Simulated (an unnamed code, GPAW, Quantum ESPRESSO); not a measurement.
## Bands by layer and vacuum level of monolayer ZrBr

Aim: the bands that angle-resolved photoemission would see on monolayer ZrBr, and the vacuum level.

Method: DFT, LDA, plane-wave PAW, default files, scalar-relativistic, in the first sound run; inputs show where later runs differ, in the unnamed code, Quantum ESPRESSO 7.5 and GPAW 26.7.0.

### 1. Starting point

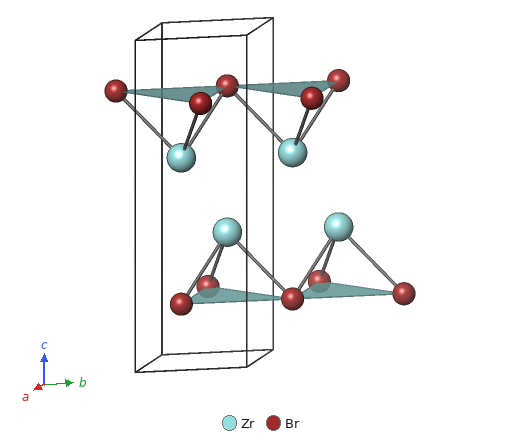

Start, viewed slightly off an axis; zirconium light teal, bromine red. 1×2×1 cells are drawn. Some periodic images of atoms are drawn too.

### 2. The crystal that the slab is cut from

The crystal itself, as given and without relaxation, is the reference for what the surface changes.

input.yaml reads:

```yaml
crystal:
  lattice:
    - [3.4543871541, 0.0, 0.0]
    - [-1.7271935771, 2.99158703, 0.0]
    - [0.0, 0.0, 9.98886383]
  atoms:
    - { symbol: Zr, position: [0.3333333333, 0.6666666667, 0.3765173] }
    - { symbol: Zr, position: [0.6666666667, 0.3333333333, 0.6234827] }
    - { symbol: Br, position: [0.3333333333, 0.6666666667, 0.81741851] }
    - { symbol: Br, position: [0.6666666667, 0.3333333333, 0.18258149] }
kpoints:
  mp_grid: { grid: [12, 12, 4] }
scf:
  occupations: { method: fermi_dirac, width: 0.05 }
  n_extra_bands: 12
hamiltonian:
  xc: lda
  pseudopotentials: { kind: paw }
output:
  forces: true
  stress: true
  efg: { contact_densities: true }
  dos:
    projected: true
    de: 0.05
    e_range: [-30, 12]
    nscf_kmesh: { grid: [18, 18, 6] }
```

Command:

```console
$ dft run input.yaml --threads 8 --pin off --max-ram 14336MiB --backend cpu --events-out ev --progress --plain --runs-dir out
```

Numbers of over 12 decimals in the logs are rounded to 6 here.

Log:

```text
scf.n_extra_bands = 12 over 19 filled bands (N_el = 38.0): the run solves 31 bands
Zr: output.efg is read without spin–orbit coupling, which moves field gradients at and beside such atoms by some per cent and up to a factor of two; PAW files take it under magnetization.noncollinear and magnetization.spin_orbit
Engine: dft, aarch64-unknown-linux-gnu
Pseudopotentials: kind: paw
Pseudopotential: Zr, paw, valence charge 12, recommended cutoff 420 eV (normal), Zr.paw
Pseudopotential: Br, paw, valence charge 7, recommended cutoff 420 eV (normal), Br.paw
Functional definition: SPW92
  exchange = slater_x
  correlation = pw_c
Crystal: 4 atoms, lattice volume = 103.226 Å³
Basis set: ecut = 420 eV, 2025 PW (Γ)
Bands: 31, of which v1, the nominal top of the filled ones, is band 19 counted from 1 (18 counted from 0)
Symmetry: 12 space group operations
Space group: P-3m1 (ITA 164), of the structure as read, at distance tolerance 4.7e-5 Å
k-points: 69 of 576
Non-local potential: Zr, projectors of the file, l = 0: 3, l = 1: 2, l = 2: 2, l = 3: 2
Non-local potential: Br, projectors of the file, l = 0: 2, l = 1: 2, l = 2: 2
PAW form: soft (Blöchl's): semilocal exchange-correlation on the pseudo side does not see the compensation charge
PAW frozen core: Zr, regenerated for the run's functional, and the local potential with it (the file was generated under x = pbe(κ = 0.804, μ = 0.219515), c = pbe(β = 0.066725))
PAW frozen core: Br, regenerated for the run's functional, and the local potential with it (the file was generated under x = pbe(κ = 0.804, μ = 0.219515), c = pbe(β = 0.066725))
PAW one-centre angular grid: Zr, 590 points (default); XC on 64 Gauss nodes
PAW one-centre angular grid: Br, 110 points (default); XC on 64 Gauss nodes
Initial density: superposition of atomic densities (neutral atoms: chi_scale 0, normalization atom), corrected by the library's trained network
Initial wavefunctions: pseudopotential atomic-orbital guess
Functional: x = slater, c = lda
SCF iter   1: F=—  HF=-13546.541105 eV  |F-HF|=—  |Δ(HF+E_count)|=         —  Δρ=5.62e-3  dr2=5.24e-2  ethr=1.77e-3  ⟨swp⟩=6.1  Hψ=10345  notcnv=0  defer=94
preconditioner: auto → LDOS  [metal: Δε(μ)=0.019 eV  Ē_g=9.715 eV  σ=0.050 eV  W_gap=0.10  n_scr=24 (ndim 8)  ℏωp=17.1 eV  f_vac=0.056  D(μ)=2.81/eV (n_scr^D=24)  β→1.0]
SCF iter   2: F=—  HF=-13546.543805 eV  |F-HF|=—  |Δ(HF+E_count)|=   2.70e-3  Δρ=3.05e-3  dr2=4.60e-2  ethr=1.38e-4  ⟨swp⟩=2.1  Hψ=3720  notcnv=0  defer=250
SCF iter   3: F=—  HF=-13546.536343 eV  |F-HF|=—  |Δ(HF+E_count)|=   7.46e-3  Δρ=1.02e-3  dr2=4.76e-3  ethr=1.21e-4  ⟨swp⟩=2.0  Hψ=3064  notcnv=0  defer=250
SCF iter   4: F=—  HF=-13546.535596 eV  |F-HF|=—  |Δ(HF+E_count)|=   7.48e-4  Δρ=2.87e-4  dr2=1.80e-4  ethr=1.25e-5  ⟨swp⟩=2.0  Hψ=2320  notcnv=0  defer=250
SCF iter   5: F=—  HF=-13546.535581 eV  |F-HF|=—  |Δ(HF+E_count)|=   1.45e-5  Δρ=9.95e-5  dr2=1.36e-5  ethr=4.75e-7  ⟨swp⟩=2.2  Hψ=2536  notcnv=0  defer=250
SCF iter   6: F=—  HF=-13546.535581 eV  |F-HF|=—  |Δ(HF+E_count)|=   1.22e-7  Δρ=2.26e-5  dr2=3.74e-7  ethr=3.58e-8  ⟨swp⟩=2.1  Hψ=2629  notcnv=0  defer=250
SCF iter   7: F=-13546.535581 eV  HF=-13546.535581 eV  |F-HF|=7.10e-9  |Δ(HF+E_count)|=   1.59e-7  Δρ=5.39e-6  dr2=3.02e-8  ethr=2.63e-10  ⟨swp⟩=11.1  Hψ=10493  notcnv=0
SCF 1 converged in 7 iterations: F = -13546.535581 eV  dr2 = 3.02e-8
  greatest PAW one-centre occupation: 0.997 electrons in one spin orbital (limit 2), on the Zr atom at site 1 (counted from 0), in its partial waves of l = 0
NSCF: frozen V_eff on 202 k-points
SCF converged after 7 iterations
Free energy (F): -13546.535581 eV
Harris-Foulkes:  -13546.535581 eV  (|F-HF|=7.10e-9)
Internal energy: -13546.513896 eV  (E = F + TS)
E sigma→0 (E₀):  -13546.524738 eV
Entropy (-TS):   -0.021685 eV (-5.421 meV/atom)
Fermi energy:    9.170785 eV
--- Per-component energies (eV) ---
  E_band       = -302.528561
  E_kinetic    = 932.432480
  E_local      = -2765.618981  (includes V_loc(G=0)·N_el)
  E_nonlocal   = 312.071691
  E_hartree    = 1000.114633
  E_xc         = -842.841353
  E_vxc        = -590.219906  (∫ρ·V_xc dr)
  E_paw        = -10019.809178  (= ΣΔE_a)
  E_vpaw       = -191.420552  (= ΣTr[D̂ρ^β])
  E_aug_tail   = 0.000046  (compensation charges beyond the density's cutoff)
  E_ewald      = -2164.017058
  E_core_change = 1.153824  (= ΣΔE_core)
  E_smearing   = -0.021685  (= −TS)
  E_closure    = -0.000000  (closes the sum)
  Σ components = -13546.535581   (vs F -13546.535581, Δ=0.00e0)
--- Forces (eV/Å), atoms counted from 1 ---
  atom   1  Zr     0.00000000     0.00000000    -0.18256266
  atom   2  Zr    -0.00000000    -0.00000000     0.18256266
  atom   3  Br    -0.00000000    -0.00000000    -0.44158047
  atom   4  Br     0.00000000     0.00000000     0.44158047
  max |Σ_I F_I| component: 1.85e-17 eV/Å
--- Stress (GPa, compression-positive) ---
       -5.076224      -0.000000      -0.000000
       -0.000000      -5.076224      -0.000000
       -0.000000      -0.000000      -4.657847
  P = ⅓ Tr σ = -4.9368 GPa (-49.368 kbar)
--- PAW observables at the nuclei: V_zz in 10²¹ V/m², potentials from the cell's mean, atoms counted from 1 ---
  atom   1  Zr V_zz =    -4.209853   η = 0.0000   by run symmetry: allowed
            electrostatic potential = -5923.580928 V   contact ρ = 488378.258910 e/Å³
  atom   2  Zr V_zz =    -4.209853   η = 0.0000   by run symmetry: allowed
            electrostatic potential = -5923.580928 V   contact ρ = 488378.258910 e/Å³
  atom   3  Br V_zz =    +5.591973   η = 0.0000   by run symmetry: allowed
            electrostatic potential = -4910.265294 V   contact ρ = 291867.173216 e/Å³
  atom   4  Br V_zz =    +5.591973   η = 0.0000   by run symmetry: allowed
            electrostatic potential = -4910.265294 V   contact ρ = 291867.173216 e/Å³
--- Band table (eV; the first three rows and the last of 69) ---
  k-point 0: bands = [... 15 lower, 6.4017, 6.6687, 7.8283, 9.7387, 9.7387, 9.9098, 10.1414, 10.1414, ... 8 higher]
  k-point 1: bands = [... 15 lower, 6.4197, 6.8752, 7.6997, 9.7402, 9.7402, 9.9226, 10.1328, 10.1328, ... 8 higher]
  k-point 2: bands = [... 15 lower, 6.4321, 7.2081, 7.4388, 9.7417, 9.7417, 9.9365, 10.1242, 10.1242, ... 8 higher]
  k-point 68: bands = [... 15 lower, 4.5558, 7.8395, 8.4452, 8.4452, 10.0299, 10.0672, 11.9903, 12.2206, ... 8 higher]
```

Elapsed: 8.7 s, on 8 threads of Arm Neoverse N1, shared host; peak memory 0.63 GiB.

The column dr2 measures how far the density is from self-consistency, as an energy; F and HF (Harris–Foulkes) agree once it is small.

This step gave:

```
free energy                                    : -13546.5356 eV
energy at zero smearing                        : -13546.5247 eV
smearing term TS                               : 0.02169 eV
Fermi energy                                   : 9.171 eV
symmetry operations                            : 12
pressure                                       : -4.937 GPa
zero of energy                                 : Fermi level
share of occupied states in no projected shell : 0.0074 of the occupied states in the window
DOS at the Fermi level                         : 3.563 states/eV/cell
```

Simulated valence spectra by photon energy, shown to 13 eV, since a deeper line would dwarf them at some energies; the 100 % can be that line's tail at the edge; this run's widths, added to any smearing of the DOS itself: Gaussian 0.45 eV, Lorentzian 0.1 eV plus 0.08 an eV of depth. Intensity against binding energy, zero at the Fermi level; values in % of the maximum within 13 eV:

```tsv
binding energy (eV)	21.2 eV	40.8 eV	250 eV	1486.7 eV	5414.7 eV
0	22.9	23.2	23.1	14.2	7.42
2	28.4	24.0	28.6	26.3	25.0
4	57.6	30.2	47.0	64.2	62.3
6	53.7	27.1	44.0	62.4	62.7
8	2.74	2.00	2.97	4.38	5.07
10	0.865	1.21	1.77	2.81	3.96
12	-	1.28	2.17	3.54	5.83
```

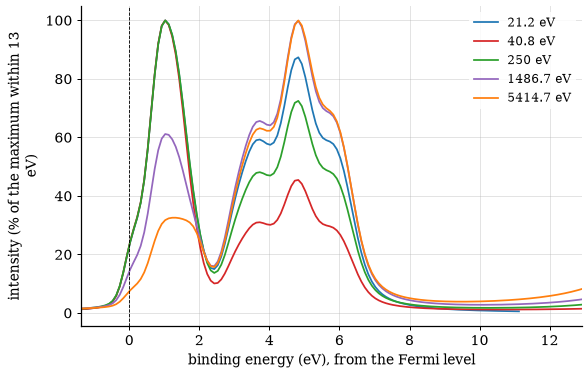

Intensity against binding energy.

The spectra weight each projected shell by its atomic cross section (Dirac–Hartree–Slater) and angular factor, for unpolarised light with the analyser at 90° from the beam. Broadening, on top of any smearing of the DOS itself: a Gaussian of 0.45 eV and a Lorentzian of 0.1 eV plus 0.08 times the binding energy (full widths), Fermi edge at 300 K. Curves are cut 10 eV under the photon energy, above any shell that the free atom's threshold puts out of reach, or at the lower edge of the window: 11.2 eV at 21.2 eV, 28.9 eV at 40.8 eV, 28.9 eV at 250 eV, 28.9 eV at 1486.7 eV and 28.9 eV at 5414.7 eV. Dipole terms alone, which is rough above 3 keV; no background, satellites or final-state effects.

How the area divides among the shells (%):

```tsv
shell	21.2 eV	40.8 eV	250 eV	1486.7 eV	5414.7 eV
Zr 5s	0.1	0.3	0.8	0.8	1.5
Zr 4p	0.0	61.8	45.6	58.5	58.1
Zr 4d	43.6	25.0	22.1	7.5	2.0
Br 4s	0.0	1.3	11.0	11.6	20.7
Br 4p	56.3	11.5	20.4	21.5	17.5
```

At the Fermi level the DOS is 3.56 states/eV a cell, and on the broadened curves Zr 4d holds 89 % of the total there.

### 3. Relaxing the atoms

System of this step: ZrBr. The cell holds 4 atoms: 2 Br and 2 Zr. Its edges and angles: a = 3.454 Å, b = 3.454 Å, c = 21.341 Å, α = 90.0°, β = 90.0°, γ = 120.0°. It derives from ZrBr. How the cell was made: sheets cut from a layered crystal; 1 sheet. Regions: L1, 1 atom (1 Br); L2, 1 atom (1 Zr); L3, 1 atom (1 Zr); rest, 1 atom (1 Br). Vacuum lies along c.

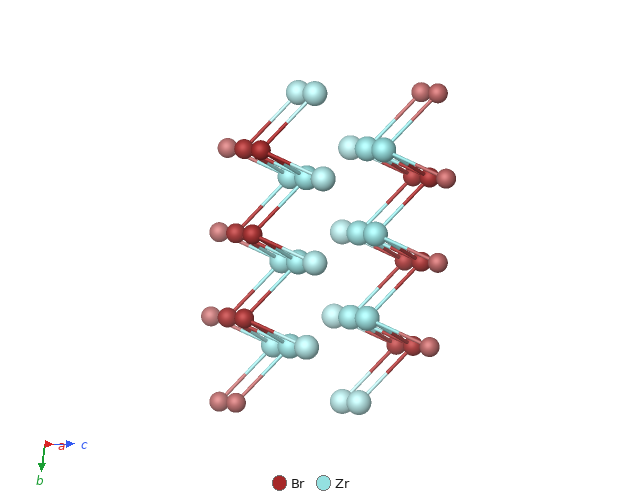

The cell of this step (bromine red, zirconium light teal). 2×3×1 cells are drawn. Some periodic images of atoms are drawn too.

The cut or typed positions aren't at rest, and spectra shift with geometry, so the relaxation comes first. A dispersion term is on. Its parameters are those fitted for PBE, a rough choice beside LDA, which binds strongly by itself.

input.yaml reads:

```yaml
crystal:
  lattice:
    - [3.454387154, 0.0, 0.0]
    - [-1.727193577, 2.99158703, 0.0]
    - [0.0, 0.0, 21.341300547]
  atoms:
    - { symbol: Br, position: [0.333333333, 0.666666667, 0.648568747] }
    - { symbol: Zr, position: [0.666666667, 0.333333333, 0.557796472] }
    - { symbol: Zr, position: [0.333333333, 0.666666667, 0.442203528] }
    - { symbol: Br, position: [0.666666667, 0.333333333, 0.351431253] }
kpoints:
  mp_grid: { grid: [12, 12, 1] }
scf:
  occupations: { method: fermi_dirac, width: 0.05 }
  n_extra_bands: 8
hamiltonian:
  xc: lda
  pseudopotentials: { kind: paw }
  dispersion: d3bj
output:
  forces: true
  write_potential: true
  volumetric_format: []
relax:
  f_tol: 0.03
  max_steps: 45
```

Log:

```text
Warning: the engine holds no damping parameters fitted to this dispersion correction and functional, so the run takes those fitted to pbe (hamiltonian.dispersion, under Limitations)
[...]
Crystal: 4 atoms, lattice volume = 220.543 Å³
Basis set: ecut = 420 eV, 4271 PW (Γ)
Bands: 27, of which v1, the nominal top of the filled ones, is band 19 counted from 1 (18 counted from 0)
Symmetry: 12 space group operations
[...]
k-points: 19 of 144
[...]
SCF iter   1: F=—  HF=-13547.759633 eV  |F-HF|=—  |Δ(HF+E_count)|=         —  Δρ=4.03e-3  dr2=1.04e-1  ethr=1.77e-3  ⟨swp⟩=6.9  Hψ=2792  notcnv=0  defer=8
[...]
SCF iter   6: F=-13547.750258 eV  HF=-13547.750257 eV  |F-HF|=5.62e-7  |Δ(HF+E_count)|=   4.96e-6  Δρ=2.12e-5  dr2=7.41e-7  ethr=3.41e-8  ⟨swp⟩=10.1  Hψ=4194  notcnv=0
SCF 1 converged in 6 iterations: F = -13547.750258 eV  dr2 = 7.41e-7
[...]
relax step   1: F+E_penalty+E_count = -13547.75025802 eV  Δ(F+E_penalty+E_count) = +0.000e0 eV  max|allowed force component| = 6.024e-1 eV/Å  Δτ_max = 0.0000 Å  (6 SCF iters, dr2 threshold 2.25e-5 eV, accepted)
[...]
iter 1 solved again at ethr=7.34e-4 eV; its pass at ethr=3.10e-3 eV (dr2=2.79e-1 eV) is discarded
SCF iter   1: F=—  HF=-13547.791617 eV  |F-HF|=—  |Δ(HF+E_count)|=         —  Δρ=6.66e-3  dr2=3.09e-1  ethr=7.34e-4  ⟨swp⟩=1.1  Hψ=2714  notcnv=0  defer=11
eigensolver tolerance schedule calibrated: the retry pair's looser diagonalisation under-reported the residual by θ = 0.10 (0.16/decade); ethr = c·dr2/N_el runs at the constant in force after the calibration composes with the one it found (an armed cap, an earlier calibration), c = 4.0e-2
[...]
SCF iter   2: F=—  HF=-13547.786469 eV  |F-HF|=—  |Δ(HF+E_count)|=   5.15e-3  Δρ=5.14e-3  dr2=2.52e-1  ethr=3.29e-4  ⟨swp⟩=3.9  Hψ=1044  notcnv=0  defer=17
[...]
SCF iter   5: F=-13547.739855 eV  HF=-13547.739853 eV  |F-HF|=1.99e-6  |Δ(HF+E_count)|=   4.02e-6  Δρ=8.14e-5  dr2=1.38e-5  ethr=2.41e-8  ⟨swp⟩=10.9  Hψ=4809  notcnv=0
SCF 2 converged in 5 iterations: F = -13547.739855 eV  dr2 = 1.38e-5
relax step   2: F+E_penalty+E_count = -13547.73985481 eV  Δ(F+E_penalty+E_count) = +1.040e-2 eV  max|allowed force component| = 6.497e-1 eV/Å  Δτ_max = 0.1995 Å  (5 SCF iters, dr2 threshold 2.27e-5 eV, rejected (line search))
SCF iter   1: F=—  HF=-13547.823722 eV  |F-HF|=—  |Δ(HF+E_count)|=         —  Δρ=3.66e-3  dr2=7.71e-2  ethr=2.54e-3  ⟨swp⟩=4.8  Hψ=1514  notcnv=0  defer=17
[...]
SCF iter   7: F=-13547.810772 eV  HF=-13547.810772 eV  |F-HF|=5.66e-8  |Δ(HF+E_count)|=   3.43e-7  Δρ=2.87e-6  dr2=1.22e-8  ethr=2.63e-10  ⟨swp⟩=11.0  Hψ=3642  notcnv=0
SCF 3 converged in 7 iterations: F = -13547.810772 eV  dr2 = 1.22e-8
relax step   3: F+E_penalty+E_count = -13547.81077219 eV  Δ(F+E_penalty+E_count) = -6.051e-2 eV  max|allowed force component| = 5.595e-2 eV/Å  Δτ_max = 0.0952 Å  (7 SCF iters, accepted)
SCF iter   1: F=—  HF=-13547.811494 eV  |F-HF|=—  |Δ(HF+E_count)|=         —  Δρ=3.14e-4  dr2=7.04e-4  ethr=1.45e-5  ⟨swp⟩=2.5  Hψ=1130  notcnv=0  defer=21
[...]
SCF iter   5: F=-13547.811354 eV  HF=-13547.811354 eV  |F-HF|=4.41e-8  |Δ(HF+E_count)|=   1.19e-7  Δρ=4.54e-6  dr2=5.73e-8  ethr=2.63e-10  ⟨swp⟩=11.0  Hψ=3744  notcnv=0
SCF 4 converged in 5 iterations: F = -13547.811354 eV  dr2 = 5.73e-8
relax step   4: F+E_penalty+E_count = -13547.81135424 eV  Δ(F+E_penalty+E_count) = -5.820e-4 eV  max|allowed force component| = 2.369e-3 eV/Å  Δτ_max = 0.0097 Å  (5 SCF iters, accepted)
NSCF: frozen V_eff on 19 k-points
the band table was solved once a step of the walk had ended and its energy, with any forces and stress, was formed, with the checks that follow a solve (3214 applications of the Hamiltonian). They found nothing against the state; the energy, forces and stress were not computed again (output.eigenvalues in the input reference)
WARN: The output density's exchange-correlation potential varies sharply where the density is thin. Do not read a vacuum level from v_tot or v_xc, or from such a field of the output density. On a cell that repeats whose density bears no net charge and no dipole along the vacuum's axis use v_es (v_loc + v_h of the components); under efield.dipole_correction with no amplitude use v_es + v_field, which holds any externa [...]
SCF converged after 5 iterations
Free energy (F): -13547.811354 eV
[...]
Internal energy: -13547.790328 eV  (E = F + TS)
E sigma→0 (E₀):  -13547.800841 eV
Entropy (-TS):   -0.021026 eV (-5.257 meV/atom)
Fermi energy:    2.029892 eV
[...]
--- Forces (eV/Å), atoms counted from 1 ---
  atom   1  Br    -0.00000000     0.00000000    -0.00236868
  atom   2  Zr     0.00000000     0.00000000     0.00009729
  atom   3  Zr    -0.00000000    -0.00000000    -0.00009729
  atom   4  Br     0.00000000    -0.00000000     0.00236868
  max |Σ_I F_I| component: 9.25e-18 eV/Å
--- Band table (eV; the first three rows and the last of 19) ---
  k-point 0: bands = [... 15 lower, -0.9923, -0.0664, 0.5774, 2.5135, 2.5135, 2.9265, 3.0427, 3.0427, ... 4 higher]
  k-point 1: bands = [... 15 lower, -1.0539, 0.0723, 0.6500, 2.3603, 2.5449, 2.6058, 3.1612, 3.2724, ... 4 higher]
  k-point 2: bands = [... 15 lower, -1.2233, 0.1723, 0.8308, 2.0334, 2.1956, 2.6919, 3.4920, 3.5012, ... 4 higher]
  k-point 18: bands = [... 15 lower, -2.7360, 0.6473, 1.3436, 1.3436, 2.9381, 3.0232, 5.1225, 5.1225, ... 4 higher]
--- Relaxed structure (4 steps of the walk, 3 accepted, 0 SCFs on fresh bases) ---
  F+E_penalty+E_count = -13547.81135424 eV   max|allowed force component| = 2.369e-3 eV/Å
  atoms:
    - { symbol: Br, position: [0.333333, 0.666667, 0.643654] }
    - { symbol: Zr, position: [0.666667, 0.333333, 0.556315] }
    - { symbol: Zr, position: [0.333333, 0.666667, 0.443685] }
    - { symbol: Br, position: [0.666667, 0.333333, 0.356346] }
```

Run time: 5.4 s. Hardware: 8 threads; peak memory 0.67 GiB.

Relaxation path:

```tsv
step	energy less that of the first step (eV)	largest force component (eV/Å)
1	0.0000	0.6024
2	0.0104	0.6497
3	-0.0605	0.0560
4	-0.0611	0.0024
```

Relaxation step 2 was tried and not accepted.

The run keeps the 12 symmetry operations that it works with, so distortions that break them were not tested.

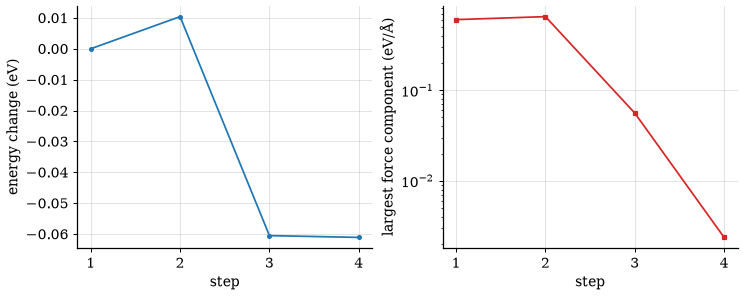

Energy and largest force along the relaxation.

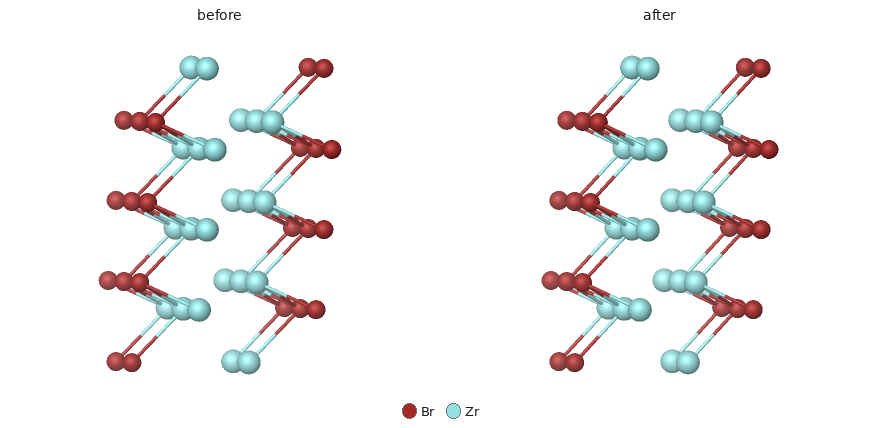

The structure before and after the relaxation, drawn at the same scale.

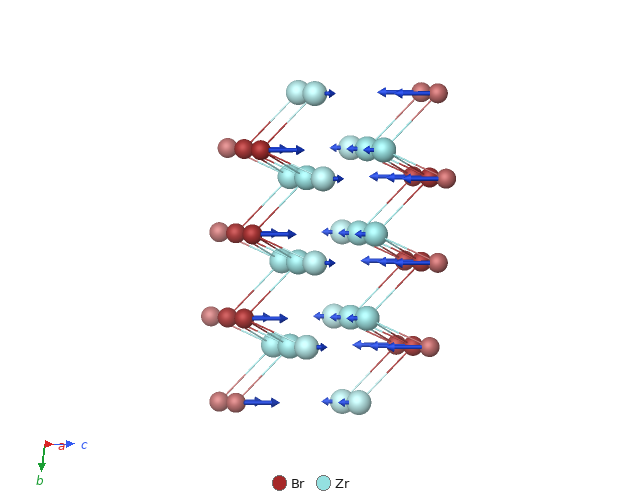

Displacements in the relaxation, exaggerated; the longest in the cell stands for 0.10 Å. 2×3×1 cells are drawn. Some periodic images of atoms are drawn too.

The atoms that moved most (Å):

```tsv
atom	dx	dy	dz	length
Br1	0.000	0.000	-0.105	0.105
Br4	0.000	0.000	0.105	0.105
Zr3	0.000	0.000	0.032	0.032
Zr2	0.000	0.000	-0.032	0.032
```

Final coordinates:

```xyz
4
Lattice="3.4544 0.0000 0.0000 -1.7272 2.9916 0.0000 0.0000 0.0000 21.3413" Properties=species:S:1:pos:R:3
Br    0.0000    1.9944   13.7364
Zr    1.7272    0.9972   11.8725
Zr    0.0000    1.9944    9.4688
Br    1.7272    0.9972    7.6049
```

This step gave:

- free energy: -13547.8114 eV
- energy at zero smearing: -13547.8008 eV
- smearing term TS: 0.02103 eV
- Fermi energy: 2.030 eV
- work function, upper face: 4.288 eV
- work function, lower face: 4.288 eV

The relaxation ends 15 meV an atom lower, with a largest force component of 0.0024 eV/Å.

[end of part 1 of 6]

[Logs are printed without paths, hosts, clocks, repeated set-up lines and the standing remarks that a program may print on its own settings, such as how far it seeks lower states.]

[Hosts, paths, dates, database ids (printed as entryN), source tags and the programs' standing remarks are cut or masked in the printed files.]

[Maps of the electrostatic potential energy from the unnamed code leave out the sawtooth potential of an applied field or a dipole correction, so their vacuum need not be flat; work functions include it.]
